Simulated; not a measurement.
# GaCF (singlet): B2PLYP, RKS PBE0, RPA-PBE over vertical spin and charge gaps and displaced geometries, cc-pVDZ

Aim: run GaCF (singlet) with these functionals over vertical spin and charge gaps and displaced geometries, and hold them against the top wave-function level at the same points.

Method: cc-pVDZ, all electrons in the functionals, frozen cores in the correlation of double hybrids and RPA; program: unnamed code, Gaussian basis.

To be run: B2PLYP, RKS PBE0, RPA-PBE, at charge 0, singlet; charge 0, triplet; charge 1, doublet; displaced geometry v1; displaced geometry v2 (not every functional at every point).

17 further runs of the same task are left out: 2 for a known fault of the program, 6 that didn't finish, 9 set aside as unsound or not needed. Runs told in other sessions of the task aren't counted.

## Step 1: The system

The geometry is a PBE0/def2-TZVP stationary point (not a proven minimum). No spin-orbit coupling is included. The filled d shell of Ga may be among the frozen orbitals whatever the setting's name suggests.

3 atoms, charge 0, spin multiplicity 1.

Atoms are counted from 1 here; the program's logs count them from 0.

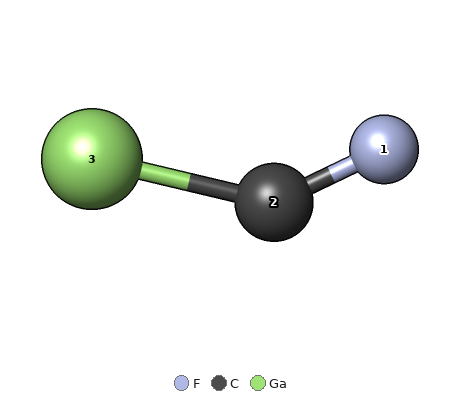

The structure; fluorine light blue, carbon dark grey, gallium green; atoms are numbered from 1 in the order of the file.

No dispersion term is added.

The geometry shown and the zero of energy belong to the point charge 0, singlet. The yardstick, UCCSD(T), and other wave-function levels (R restricted, U unrestricted, valence and pair active spaces) come from earlier runs.

## Step 2: B2PLYP, charge 0, singlet

File in.yaml:

```yaml
crystal:
  periodic: [false, false, false]
  atoms:
    - {symbol: F, position_ang: [0.000000, -0.164264, 2.265255]}
    - {symbol: C, position_ang: [0.000000, 0.407076, 1.113784]}
    - {symbol: Ga, position_ang: [0.000000, -0.025365, -0.809110]}
basis:
  gaussian: {orbitals: cc-pVDZ}
magnetization: {spin_polarized: true, initial_magnetization: 0}
hamiltonian: {xc: {name: B2PLYP}}
correlation: {electrons: outside_noble_gas}
```

Started as:

```sh
$ dft run in.yaml --threads 1 --pin off --events-out ev --progress --plain --max-ram 2393MiB
```

Log:

```text
Functional definition: B2PLYP
  name "B2PLYP"
  cite "Grimme, J. Chem. Phys. 124, 034108 (2006) doi:10.1063/1.2148954"
  cite "Becke, Phys. Rev. A 38, 3098 (1988) doi:10.1103/PhysRevA.38.3098"
  cite "Lee, Yang & Parr, Phys. Rev. B 37, 785 (1988) doi:10.1103/PhysRevB.37.785"
  parameter a = 0.53
  parameter c = 0.27
  exchange = (1 - a)*b88_x + a*exact_x
  correlation = (1 - c)*lyp_c + c*(mp2_os + mp2_ss)
584 factors; integrals over basis functions are off by at most 8.5e-4 eV
mean field evaluation 1: about -56107.5965 eV, gradient 1.4e1 eV
mean field evaluation 2: about -56107.6360 eV, gradient 1.3e1 eV
mean field evaluation 4: about -56108.8138 eV, gradient 1.6e0 eV
mean field evaluation 8: about -56108.8392 eV, gradient 9.6e-2 eV
mean field evaluation 16: about -56108.8395 eV, gradient 4.7e-5 eV
mean field evaluation 32: about -56109.8339 eV, gradient 3.8e-7 eV
mean field evaluation 64: about -56108.8395 eV, gradient 3.6e-4 eV
mean field evaluation 96: about -56109.8181 eV, gradient 5.3e-1 eV
mean field -56109.83390592 eV, -2061.9983634310 hartree, gradient 1.0e-8 eV, S^2 1.036625; 6 other end points of the search recorded, 0 dependent functions left out
16 core orbitals not correlated, not the lowest: weight in the atoms' cores, before any rotation towards them, 0.995 or more for the frozen orbitals, at most 0.003 for the correlated occupied ones
reference -56109.83401456 eV, -2061.9983674237 hartree; 7, 7 occupied and 32, 32 virtual orbitals, 584 factors
second order -10.76922471 eV of doubles, -0.00000000 eV of singles
Total energy: -56112.74170523 eV, -2062.1052230849 hartree
```

Run time: 15 s. Hardware: 1 thread of Arm Neoverse V1, shared host.

From the report: ⟨S²⟩ of the determinant 1.037 (pure singlet: 0.00). The determinant of B2PLYP (⟨S²⟩ 1.04) is far from a pure spin state, so its energy mixes those of several spin states; that is harmless only where they are near-degenerate.

## Step 3: B2PLYP, charge 0, triplet

Changes to in.yaml since step 2:

```diff
@@ -8,3 +8,3 @@
   gaussian: {orbitals: cc-pVDZ}
-magnetization: {spin_polarized: true, initial_magnetization: 0}
+magnetization: {spin_polarized: true, initial_magnetization: 2}
 hamiltonian: {xc: {name: B2PLYP}}
```

The command is unchanged.

Log (excerpt; [...] marks lines left out):

```text
Functional definition: B2PLYP
  name "B2PLYP"
  cite "Grimme, J. Chem. Phys. 124, 034108 (2006) doi:10.1063/1.2148954"
  cite "Becke, Phys. Rev. A 38, 3098 (1988) doi:10.1103/PhysRevA.38.3098"
  cite "Lee, Yang & Parr, Phys. Rev. B 37, 785 (1988) doi:10.1103/PhysRevB.37.785"
[...]
584 factors; integrals over basis functions are off by at most 8.5e-4 eV
[...]
mean field -56110.19630161 eV, -2062.0116812270 hartree, gradient 7.7e-6 eV, S^2 2.044619; 0 other end points of the search recorded, 0 dependent functions left out
16 core orbitals not correlated, not the lowest: weight in the atoms' cores, before any rotation towards them, 0.993 or more for the frozen orbitals, at most 0.006 for the correlated occupied ones
reference -56110.19641086 eV, -2062.0116852418 hartree; 8, 6 occupied and 31, 33 virtual orbitals, 584 factors
second order -10.61197819 eV of doubles, -0.00000000 eV of singles
Total energy: -56113.06164497 eV, -2062.1169806533 hartree
```

It took 3.1 s on 1 thread of Arm Neoverse V1, shared host.

From the report: ⟨S²⟩ of the determinant 2.045 (pure triplet: 2.00).

From charge 0, singlet: -7.4 kcal/mol.

## Step 4: B2PLYP, charge 1, doublet

Changes to in.yaml since step 3:

```diff
@@ -8,3 +8,4 @@
   gaussian: {orbitals: cc-pVDZ}
-magnetization: {spin_polarized: true, initial_magnetization: 2}
+total_charge: 1
+magnetization: {spin_polarized: true, initial_magnetization: 1}
 hamiltonian: {xc: {name: B2PLYP}}
```

The command is unchanged.

Log (excerpt; [...] marks lines left out):

```text
Functional definition: B2PLYP
  name "B2PLYP"
  cite "Grimme, J. Chem. Phys. 124, 034108 (2006) doi:10.1063/1.2148954"
  cite "Becke, Phys. Rev. A 38, 3098 (1988) doi:10.1103/PhysRevA.38.3098"
  cite "Lee, Yang & Parr, Phys. Rev. B 37, 785 (1988) doi:10.1103/PhysRevB.37.785"
[...]
584 factors; integrals over basis functions are off by at most 8.5e-4 eV
[...]
mean field -56102.06864667 eV, -2061.7129954171 hartree, gradient 8.6e-6 eV, S^2 0.911483; 6 other end points of the search recorded, 0 dependent functions left out
16 core orbitals not correlated, not the lowest: weight in the atoms' cores, before any rotation towards them, 0.989 or more for the frozen orbitals, at most 0.006 for the correlated occupied ones
reference -56102.06875576 eV, -2061.7129994262 hartree; 7, 6 occupied and 32, 33 virtual orbitals, 584 factors
second order -10.70862153 eV of doubles, -0.00000000 eV of singles
Total energy: -56104.96008357 eV, -2061.8192537635 hartree
```

Run time: 12 s. Hardware: 1 thread of Arm Neoverse V1, shared host.

From the report: ⟨S²⟩ of the determinant 0.911 (pure doublet: 0.75).

From charge 0, singlet: +179.4 kcal/mol.

## Step 5: B2PLYP, displaced geometry v1

File in.yaml:

```yaml
crystal:
  periodic: [false, false, false]
  atoms:
    - {symbol: F, position_ang: [-0.032523, -0.192218, 2.303800]}
    - {symbol: C, position_ang: [-0.033356, 0.362979, 1.141176]}
    - {symbol: Ga, position_ang: [0.014608, -0.010152, -0.824331]}
basis:
  gaussian: {orbitals: cc-pVDZ}
magnetization: {spin_polarized: true, initial_magnetization: 0}
hamiltonian: {xc: {name: B2PLYP}}
correlation: {electrons: outside_noble_gas}
```

The command is unchanged.

Log (excerpt; [...] marks lines left out):

```text
Functional definition: B2PLYP
  name "B2PLYP"
  cite "Grimme, J. Chem. Phys. 124, 034108 (2006) doi:10.1063/1.2148954"
  cite "Becke, Phys. Rev. A 38, 3098 (1988) doi:10.1103/PhysRevA.38.3098"
  cite "Lee, Yang & Parr, Phys. Rev. B 37, 785 (1988) doi:10.1103/PhysRevB.37.785"
[...]
584 factors; integrals over basis functions are off by at most 8.4e-4 eV
[...]
mean field -56109.85902097 eV, -2061.9992863923 hartree, gradient 8.2e-9 eV, S^2 1.032018; 6 other end points of the search recorded, 0 dependent functions left out
16 core orbitals not correlated, not the lowest: weight in the atoms' cores, before any rotation towards them, 0.996 or more for the frozen orbitals, at most 0.003 for the correlated occupied ones
reference -56109.85912959 eV, -2061.9992903840 hartree; 7, 7 occupied and 32, 32 virtual orbitals, 584 factors
second order -10.79252468 eV of doubles, -0.00000000 eV of singles
Total energy: -56112.77311125 eV, -2062.1063772349 hartree
```

Wall time 15 s (1 thread of Arm Neoverse V1, shared host).

From the report: ⟨S²⟩ of the determinant 1.032 (pure singlet: 0.00). The determinant of B2PLYP (⟨S²⟩ 1.03) is far from a pure spin state, so its energy mixes those of several spin states; that is harmless only where they are near-degenerate.

From charge 0, singlet: -0.7 kcal/mol.

## Step 6: B2PLYP, displaced geometry v2

File in.yaml:

```yaml
crystal:
  periodic: [false, false, false]
  atoms:
    - {symbol: F, position_ang: [0.080745, -0.148616, 2.261510]}
    - {symbol: C, position_ang: [-0.084130, 0.431098, 1.121633]}
    - {symbol: Ga, position_ang: [-0.007509, -0.033767, -0.809441]}
basis:
  gaussian: {orbitals: cc-pVDZ}
magnetization: {spin_polarized: true, initial_magnetization: 0}
hamiltonian: {xc: {name: B2PLYP}}
correlation: {electrons: outside_noble_gas}
```

Same command.

Log (excerpt; [...] marks lines left out):

```text
Functional definition: B2PLYP
  name "B2PLYP"
  cite "Grimme, J. Chem. Phys. 124, 034108 (2006) doi:10.1063/1.2148954"
  cite "Becke, Phys. Rev. A 38, 3098 (1988) doi:10.1103/PhysRevA.38.3098"
  cite "Lee, Yang & Parr, Phys. Rev. B 37, 785 (1988) doi:10.1103/PhysRevB.37.785"
[...]
584 factors; integrals over basis functions are off by at most 8.6e-4 eV
[...]
mean field -56109.84364329 eV, -2061.9987212727 hartree, gradient 2.0e-8 eV, S^2 1.038424; 6 other end points of the search recorded, 0 dependent functions left out
16 core orbitals not correlated, not the lowest: weight in the atoms' cores, before any rotation towards them, 0.996 or more for the frozen orbitals, at most 0.003 for the correlated occupied ones
reference -56109.84375206 eV, -2061.9987252700 hartree; 7, 7 occupied and 32, 32 virtual orbitals, 584 factors
second order -10.76604674 eV of doubles, -0.00000000 eV of singles
Total energy: -56112.75058468 eV, -2062.1055493985 hartree
```

Run time: 15 s. Hardware: 1 thread of Arm Neoverse V1, shared host.

From the report: ⟨S²⟩ of the determinant 1.038 (pure singlet: 0.00). The determinant of B2PLYP (⟨S²⟩ 1.04) is far from a pure spin state, so its energy mixes those of several spin states; that is harmless only where they are near-degenerate.

From charge 0, singlet: -0.2 kcal/mol.

## Step 7: RKS PBE0, charge 0, singlet

File in.yaml:

```yaml
crystal:
  periodic: [false, false, false]
  atoms:
    - {symbol: F, position_ang: [0.000000, -0.164264, 2.265255]}
    - {symbol: C, position_ang: [0.000000, 0.407076, 1.113784]}
    - {symbol: Ga, position_ang: [0.000000, -0.025365, -0.809110]}
basis:
  gaussian: {orbitals: cc-pVDZ}
hamiltonian: {xc: {name: PBE0}}
```

Launched as before.

Log:

```text
Functional definition: PBE0
  name "PBE0"
  cite "Adamo & Barone, J. Chem. Phys. 110, 6158 (1999) doi:10.1063/1.478522"
  cite "Perdew, Burke & Ernzerhof, Phys. Rev. Lett. 77, 3865 (1996) doi:10.1103/PhysRevLett.77.3865"
  parent pbe
  parameter a = 0.25
  parameter kappa = 0.804
  parameter beta = 0.06672455060314922
  exchange = (1 - a)*pbe_x(kappa = kappa, mu = beta*pi^2/3) + a*exact_x
  correlation = pbe_c(beta = beta)
584 factors; integrals over basis functions are off by at most 8.5e-4 eV
mean field evaluation 1: about -56113.2271 eV, gradient 2.6e1 eV
mean field evaluation 2: about -56101.9498 eV, gradient 5.6e1 eV
mean field evaluation 4: about -56115.5298 eV, gradient 2.0e0 eV
mean field evaluation 8: about -56115.5964 eV, gradient 3.8e-1 eV
mean field evaluation 16: about -56115.5971 eV, gradient 1.6e-5 eV
mean field -56115.59707631 eV, -2062.2101560365 hartree, gradient 1.4e-6 eV, S^2 0.000000; 1 other end points of the search recorded, 0 dependent functions left out
reference -56115.59709582 eV, -2062.2101567537 hartree; 23, 23 occupied and 32, 32 virtual orbitals, 584 factors
Total energy: -56115.59709582 eV, -2062.2101567537 hartree
```

Wall time 2.2 s (1 thread of Arm Neoverse V1, shared host).

[end of part 1 of 2]
